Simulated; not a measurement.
**GaSiP (triplet): a spread of methods, bases and active spaces at distance Ga1–Si2 = 2.554 Å**

Aim: run GaSiP (triplet) at one geometry under a spread of methods, basis sets, frozen cores, active spaces and options, and see what each costs and gives.

Program: an electronic-structure code, Gaussian basis. Level of theory: the settings change from run to run. These are calculated values, not measurements.

**1. What is computed**

The geometry derives from a PBE0/def2-TZVP stationary point (not a proven minimum). One bond is set to the value named and the two fragments are kept rigid. No spin-orbit coupling is included. The filled d shell of Ga may be among the frozen orbitals whatever the setting's name suggests; the logs give the count.

3 atoms, charge 0, spin multiplicity 3.

Atoms are counted from 1 here; the program's logs count them from 0.

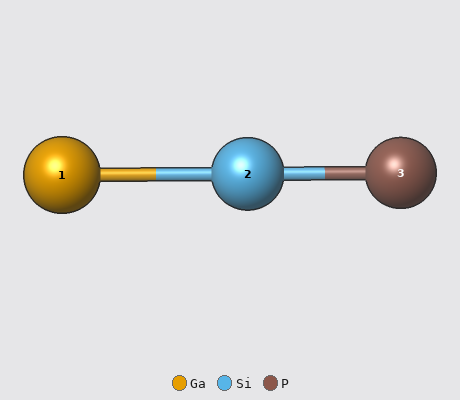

The structure; gallium amber, silicon blue, phosphorus brown; atoms are numbered from 1 in the order of the file.

Geometry (Å):

```xyz
3
GaPSi
Ga    0.00000    0.00000    2.40463
Si    0.00000    0.00000   -0.14917
P     0.00000    0.00000   -2.25547
```

**2. MP2 on ROHF/6-31G**

The input, in.yaml:

```yaml
crystal:
  periodic: [false, false, false]
  atoms:
    - {symbol: Ga, position_ang: [0.000000, 0.000000, 2.404633]}
    - {symbol: Si, position_ang: [0.000000, 0.000000, -0.149167]}
    - {symbol: P, position_ang: [0.000000, 0.000000, -2.255467]}
basis:
  gaussian: {orbitals: 6-31G}
magnetization: {spin_polarized: false, initial_magnetization: 2}
correlation: {method: mp2, electrons: outside_noble_gas}
output: {forces: true}
```

Started as:

```console
> dft run in.yaml --threads 1 --pin off --events-out ev --progress --plain --max-ram 2393MiB
```

The log of the run (excerpt; [...] marks lines left out):

```text
Functional definition: HF
  name "HF"
  cite "Fock, Z. Phys. 61, 126 (1930) doi:10.1007/BF01340294"
  parent pbe
[...]
530 factors; integrals over basis functions are off by at most 2.4e-4 eV
[...]
mean field -69455.21750182 eV, -2552.4321647546 hartree, gradient 2.8e-6 eV, S^2 2.000000; 14 other end points of the search recorded, 0 dependent functions left out
[...]
unrestricted determinant -69455.48404430 eV, -2552.4419600101 hartree, S^2 2.5187
24 core orbitals not correlated: weight in the atoms' cores, before any rotation towards them, 0.998 or more for the frozen orbitals, at most 0.001 for the correlated occupied ones
reference -69455.21750182 eV, -2552.4321647546 hartree; 7, 5 occupied and 24, 26 virtual orbitals, 530 factors
second order -3.03584286 eV of doubles, -0.02152254 eV of singles
[...]
Total energy: -69458.27486722 eV, -2552.5445208607 hartree
Atom 0 at     0.000000     0.000000     2.404633 Å, force     0.000000     0.000000     0.491814 eV/Å
Atom 1 at     0.000000     0.000000    -0.149167 Å, force    -0.000000    -0.000000     2.066075 eV/Å
Atom 2 at     0.000000     0.000000    -2.255467 Å, force     0.000000    -0.000000    -2.557889 eV/Å
Dipole moment:     0.000000     0.000000     0.561047 e Å
```

Wall time 21 s (1 thread of Arm Neoverse V1, shared host).

**3. HF/cc-pVDZ**

Edit in.yaml of step 2 so:

```diff
@@ -7,5 +7,5 @@
 basis:
-  gaussian: {orbitals: 6-31G}
+  gaussian: {orbitals: cc-pVDZ, fitting: {mean_field: def2-universal-jkfit}}
 magnetization: {spin_polarized: false, initial_magnetization: 2}
-correlation: {method: mp2, electrons: outside_noble_gas}
-output: {forces: true}
+hamiltonian: {xc: hf}
+output: {orbitals: {seedname: orbitals}}
```

Same command.

The log of the run (excerpt; [...] marks lines left out):

```text
Functional definition: HF
  name "HF"
  cite "Fock, Z. Phys. 61, 126 (1930) doi:10.1007/BF01340294"
  parent pbe
[...]
522 factors; integrals over basis functions are off by at most 5.7e-2 eV
[...]
mean field -69465.34128954 eV, -2552.8042070912 hartree, gradient 1.7e-5 eV, S^2 2.000000; 7 other end points of the search recorded, 0 dependent functions left out
reference -69465.34128954 eV, -2552.8042070912 hartree; 31, 29 occupied and 32, 34 virtual orbitals, 522 factors
Total energy: -69465.34128954 eV, -2552.8042070912 hartree
```

It took 11 s on 1 thread of Arm Neoverse V1, shared host.

**4. NEVPT2(2,10)/cc-pVDZ**

The input, in.yaml:

```yaml
crystal:
  periodic: [false, false, false]
  atoms:
    - {symbol: Ga, position_ang: [0.000000, 0.000000, 2.404633]}
    - {symbol: Si, position_ang: [0.000000, 0.000000, -0.149167]}
    - {symbol: P, position_ang: [0.000000, 0.000000, -2.255467]}
basis:
  gaussian: {orbitals: cc-pVDZ, point_charges: [{charge: 0.50, position_ang: [2.568, -0.129, 0.420]}]}
magnetization: {spin_polarized: false, initial_magnetization: 2}
correlation: {method: sc_nevpt2, electrons: outside_noble_gas, active_space: {window: {electrons: 2, orbitals: 10}}}
scf: {lower_state_search: off}
```

Launched as before.

The log of the run (excerpt; [...] marks lines left out):

```text
Functional definition: HF
  name "HF"
  cite "Fock, Z. Phys. 61, 126 (1930) doi:10.1007/BF01340294"
  parent pbe
[...]
701 factors; integrals over basis functions are off by at most 7.8e-4 eV
[...]
mean field -69465.54380971 eV, -2552.8116495702 hartree, gradient 3.1e-6 eV, S^2 2.000000; 0 other end points of the search recorded, 0 dependent functions left out
reference -69465.54380971 eV, -2552.8116495702 hartree; 31, 29 occupied and 32, 34 virtual orbitals, 701 factors
state -69465.58358865 eV, -2552.8131114192 hartree
state -69465.58358865 eV, -2552.8131114192 hartree; corrected -69471.21652317 eV, -2553.0201179447 hartree
Total energy: -69471.21652317 eV, -2553.0201179447 hartree
Checks for a lower state left out: stability, starts, cluster_reference, orbital_swaps, neighbouring_geometries, increment
```

It took 21 s on 1 thread of Arm Neoverse V1, shared host.

From the report: 100 determinants; active occupations 1.00, 1.00, 0.00, 0.00, 0.00, 0.00, 0.00, 0.00, 0.00, 0.00.

**5. BCCD(T) on UHF/cc-pVDZ**

The input, in.yaml:

```yaml
crystal:
  periodic: [false, false, false]
  atoms:
    - {symbol: Ga, position_ang: [0.000000, 0.000000, 2.404633]}
    - {symbol: Si, position_ang: [0.000000, 0.000000, -0.149167]}
    - {symbol: P, position_ang: [0.000000, 0.000000, -2.255467]}
basis:
  gaussian: {orbitals: cc-pVDZ}
magnetization: {spin_polarized: true, initial_magnetization: 2}
correlation: {method: bccd_t, electrons: outside_noble_gas}
scf: {omitted_lower_state_checks: [cluster_reference]}
output: {forces: true}
```

The command is unchanged.

The log of the run (excerpt; [...] marks lines left out):

```text
Functional definition: HF
  name "HF"
  cite "Fock, Z. Phys. 61, 126 (1930) doi:10.1007/BF01340294"
  parent pbe
[...]
701 factors; integrals over basis functions are off by at most 7.8e-4 eV
[...]
mean field -69465.68180343 eV, -2552.8167207457 hartree, gradient 2.2e-6 eV, S^2 2.493837; 17 other end points of the search recorded, 0 dependent functions left out
24 core orbitals not correlated: weight in the atoms' cores, before any rotation towards them, 1.000 or more for the frozen orbitals, at most 0.000 for the correlated occupied ones
reference -69465.68180343 eV, -2552.8167207457 hartree; 7, 5 occupied and 32, 34 virtual orbitals, 701 factors
second order -5.19278472 eV of doubles, -0.00000000 eV of singles
cycle   1  -6.01742546 eV  change   -8.2e-1 eV  update   1.1e-1
[...]
cycle  25  -6.59554766 eV  change   -4.1e-7 eV  update   2.1e-7
perturbative correction -0.41094521 eV, -0.0151019579 hartree
[...]
Total energy: -69472.68829630 eV, -2553.0742046095 hartree
Atom 0 at     0.000000     0.000000     2.404633 Å, force     0.000000     0.000000     0.134892 eV/Å
Atom 1 at     0.000000     0.000000    -0.149167 Å, force    -0.000000    -0.000000     1.036974 eV/Å
Atom 2 at     0.000000     0.000000    -2.255467 Å, force     0.000000     0.000000    -1.171866 eV/Å
Dipole moment:    -0.000000    -0.000000     0.386763 e Å
Checks for a lower state left out: cluster_reference
```

It took 30 s on 1 thread of Arm Neoverse V1, shared host.

From the report: ⟨S²⟩ of the determinant 2.494 (pure triplet: 2.00); correlation -7.0065 eV; largest double amplitude 0.09.

**6. NEVPT4(SD)(6,8)/STO-3G**

The input, in.yaml:

```yaml
crystal:
  periodic: [false, false, false]
  atoms:
    - {symbol: Ga, position_ang: [0.000000, 0.000000, 2.404633]}
    - {symbol: Si, position_ang: [0.000000, 0.000000, -0.149167]}
    - {symbol: P, position_ang: [0.000000, 0.000000, -2.255467]}
basis:
  gaussian: {orbitals: STO-3G, point_charges: [{charge: 1.00, position_ang: [4.950, -0.354, -0.791]}]}
magnetization: {spin_polarized: false, initial_magnetization: 2}
correlation: {method: fic_nevpt4_sd, electrons: outside_noble_gas, active_space: {window: {electrons: 6, orbitals: 8}}}
```

The command is unchanged.

The log of the run (excerpt; [...] marks lines left out):

```text
Functional definition: HF
  name "HF"
  cite "Fock, Z. Phys. 61, 126 (1930) doi:10.1007/BF01340294"
  parent pbe
[...]
361 factors; integrals over basis functions are off by at most 1.1e-5 eV
[...]
mean field -68663.56426866 eV, -2523.3394450377 hartree, gradient 2.0e-6 eV, S^2 2.000000; 23 other end points of the search recorded, 0 dependent functions left out
reference -68663.56426866 eV, -2523.3394450377 hartree; 31, 29 occupied and 5, 7 virtual orbitals, 361 factors
state -68666.59345750 eV, -2523.4507656742 hartree
state -68666.59345750 eV, -2523.4507656742 hartree; corrected -68668.90734911 eV, -2523.5357996227 hartree
Total energy: -68668.90734911 eV, -2523.5357996227 hartree
```

Run time: 17 s. Hardware: 1 thread of Arm Neoverse V1, shared host.

From the report: 3,136 determinants; active occupations 1.79, 1.75, 1.00, 1.00, 0.24, 0.20, 0.02, 0.00.

**7. MP2 on ROHF/STO-3G**

The input, in.yaml:

```yaml
crystal:
  periodic: [false, false, false]
  atoms:
    - {symbol: Ga, position_ang: [0.000000, 0.000000, 2.404633]}
    - {symbol: Si, position_ang: [0.000000, 0.000000, -0.149167]}
    - {symbol: P, position_ang: [0.000000, 0.000000, -2.255467]}
basis:
  gaussian: {orbitals: STO-3G}
magnetization: {spin_polarized: false, initial_magnetization: 2}
correlation: {method: mp2, electrons: outside_noble_gas}
```

The command is unchanged.

The log of the run (excerpt; [...] marks lines left out):

```text
Functional definition: HF
  name "HF"
  cite "Fock, Z. Phys. 61, 126 (1930) doi:10.1007/BF01340294"
  parent pbe
[...]
361 factors; integrals over basis functions are off by at most 1.1e-5 eV
[...]
mean field -68663.63663233 eV, -2523.3421043535 hartree, gradient 2.7e-6 eV, S^2 2.000000; 32 other end points of the search recorded, 0 dependent functions left out
[...]
unrestricted determinant -68665.80232170 eV, -2523.4216919702 hartree, S^2 3.5172
24 core orbitals not correlated: weight in the atoms' cores, before any rotation towards them, 0.005 or more for the frozen orbitals, at most 0.002 for the correlated occupied ones
reference -68663.63663233 eV, -2523.3421043535 hartree; 7, 5 occupied and 5, 7 virtual orbitals, 361 factors
second order -2.81337570 eV of doubles, -0.02180374 eV of singles
Total energy: -68666.47181177 eV, -2523.4462952763 hartree
```

Run time: 16 s. Hardware: 1 thread of Arm Neoverse V1, shared host.

**8. HF/cc-pVDZ**

Edit in.yaml of step 7 so:

```diff
@@ -7,4 +7,6 @@
 basis:
-  gaussian: {orbitals: STO-3G}
+  gaussian: {orbitals: cc-pVDZ}
 magnetization: {spin_polarized: false, initial_magnetization: 2}
-correlation: {method: mp2, electrons: outside_noble_gas}
+hamiltonian: {xc: hf}
+scf: {lower_state_search: light}
+output: {forces: true, orbitals: {seedname: orbitals}}
```

Launched as before.

The log of the run (excerpt; [...] marks lines left out):

```text
Functional definition: HF
  name "HF"
  cite "Fock, Z. Phys. 61, 126 (1930) doi:10.1007/BF01340294"
  parent pbe
[...]
701 factors; integrals over basis functions are off by at most 7.8e-4 eV
[...]
mean field -69465.34416290 eV, -2552.8043126850 hartree, gradient 1.8e-5 eV, S^2 2.000000; 7 other end points of the search recorded, 0 dependent functions left out
[...]
reference -69465.34416290 eV, -2552.8043126850 hartree; 31, 29 occupied and 32, 34 virtual orbitals, 701 factors
Total energy: -69465.34416290 eV, -2552.8043126850 hartree
Atom 0 at     0.000000     0.000000     2.404633 Å, force     0.000000    -0.000000     0.185257 eV/Å
Atom 1 at     0.000000     0.000000    -0.149167 Å, force    -0.000000     0.000000    -0.355568 eV/Å
Atom 2 at     0.000000     0.000000    -2.255467 Å, force     0.000000    -0.000000     0.170311 eV/Å
Dipole moment:     0.000000    -0.000000     0.651629 e Å
```

Run time: 11 s. Hardware: 1 thread of Arm Neoverse V1, shared host.

**9. MP2 on ROHF/cc-pVDZ**

Edit in.yaml of step 8 so:

```diff
@@ -9,4 +9,3 @@
 magnetization: {spin_polarized: false, initial_magnetization: 2}
-hamiltonian: {xc: hf}
-scf: {lower_state_search: light}
-output: {forces: true, orbitals: {seedname: orbitals}}
+correlation: {method: mp2, electrons: outside_noble_gas}
+output: {forces: true}
```

The command is unchanged.

The log of the run (excerpt; [...] marks lines left out):

```text
Functional definition: HF
  name "HF"
  cite "Fock, Z. Phys. 61, 126 (1930) doi:10.1007/BF01340294"
  parent pbe
[...]
701 factors; integrals over basis functions are off by at most 7.8e-4 eV
[...]
mean field -69465.34416290 eV, -2552.8043126850 hartree, gradient 6.4e-6 eV, S^2 2.000000; 14 other end points of the search recorded, 0 dependent functions left out
[...]
24 core orbitals not correlated: weight in the atoms' cores, before any rotation towards them, 1.000 or more for the frozen orbitals, at most 0.000 for the correlated occupied ones
reference -69465.34416290 eV, -2552.8043126850 hartree; 7, 5 occupied and 32, 34 virtual orbitals, 701 factors
second order -5.76572577 eV of doubles, -0.10140130 eV of singles
[...]
Total energy: -69471.21128997 eV, -2553.0199256282 hartree
Atom 0 at     0.000000     0.000000     2.404633 Å, force     0.000000    -0.000000     0.148891 eV/Å
Atom 1 at     0.000000     0.000000    -0.149167 Å, force    -0.000000    -0.000000     0.597067 eV/Å
Atom 2 at     0.000000     0.000000    -2.255467 Å, force     0.000000     0.000000    -0.745958 eV/Å
Dipole moment:     0.000000    -0.000000     0.396119 e Å
```

Run time: 27 s. Hardware: 1 thread of Arm Neoverse V1, shared host.

**10. CCSD(T)/cc-pVDZ**

Edit in.yaml of step 9 so:

```diff
@@ -9,3 +9,3 @@
 magnetization: {spin_polarized: false, initial_magnetization: 2}
-correlation: {method: mp2, electrons: outside_noble_gas}
-output: {forces: true}
+hamiltonian: {xc: {name: r2SCAN}}
+correlation: {method: ccsd_t, electrons: outside_noble_gas, diis_vectors: 2}
```

Launched as before.

The log of the run (excerpt; [...] marks lines left out):

```text
Functional definition: r2SCAN
  name "r2SCAN"
  cite "Furness, Kaplan, Ning, Perdew & Sun, J. Phys. Chem. Lett. 11, 8208 (2020) doi:10.1021/acs.jpclett.0c02405"
  cite "Furness, Kaplan, Ning, Perdew & Sun, J. Phys. Chem. Lett. 11, 9248 (2020) doi:10.1021/acs.jpclett.0c03077"
  parent r2scan
[...]
701 factors; integrals over basis functions are off by at most 7.8e-4 eV
[...]
mean field -69538.81677429 eV, -2555.5043813524 hartree, gradient 1.3e-6 eV, S^2 2.000000; 15 other end points of the search recorded, 0 dependent functions left out
unrestricted determinant -69464.99204311 eV, -2552.7913725214 hartree, S^2 3.0564
24 core orbitals not correlated: weight in the atoms' cores, before any rotation towards them, 0.999 or more for the frozen orbitals, at most 0.000 for the correlated occupied ones
reference -69464.60983764 eV, -2552.7773267295 hartree; 7, 5 occupied and 32, 34 virtual orbitals, 701 factors
second order -6.23588066 eV of doubles, -0.37932201 eV of singles
cycle   1  -6.89325097 eV  change   -2.9e-1 eV  update   1.2e-1
[...]
cycle  23  -7.31580155 eV  change    2.2e-6 eV  update   1.1e-5
perturbative correction -0.43518793 eV, -0.0159928615 hartree
Total energy: -69472.36082712 eV, -2553.0621703390 hartree
```

Wall time 1.8 min (1 thread of Arm Neoverse V1, shared host).

From the report: correlation -7.7510 eV; T1 0.026; largest double amplitude 0.09. The orbitals are Kohn-Sham ones, so correlation energy and T1 don't compare with those on Hartree-Fock orbitals.

**11. The runs in one table**

```
                                         level         correlated  functions  energy (eV)     time
                             MP2 on ROHF/6-31G  outside noble gas         55  -69458.2749     21 s
                                    HF/cc-pVDZ                            63  -69465.3413     11 s
  NEVPT2(2,10)/cc-pVDZ (beside a point charge)  outside noble gas         63  -69471.2165     21 s
                        BCCD(T) on UHF/cc-pVDZ  outside noble gas         63  -69472.6883     30 s
NEVPT4(SD)(6,8)/STO-3G (beside a point charge)  outside noble gas         36  -68668.9073     17 s
                            MP2 on ROHF/STO-3G  outside noble gas         36  -68666.4718     16 s
                                    HF/cc-pVDZ                            63  -69465.3442     11 s
                           MP2 on ROHF/cc-pVDZ  outside noble gas         63  -69471.2113     27 s
          CCSD(T)/cc-pVDZ (on r2SCAN orbitals)  outside noble gas         63  -69472.3608  1.8 min
```

**12. What came out**

| quantity | value |
| --- | --- |
| runs | 9 |
| quickest | HF/cc-pVDZ, 11 s |
| slowest | CCSD(T)/cc-pVDZ (on r2SCAN orbitals), 1.8 min |

In words: Total energies in different bases, with other cores or another treatment of relativity can't be set against each other. CCSD(T)/cc-pVDZ (on r2SCAN orbitals) took 10 times as long as HF/cc-pVDZ; the jobs differ in more than the method.
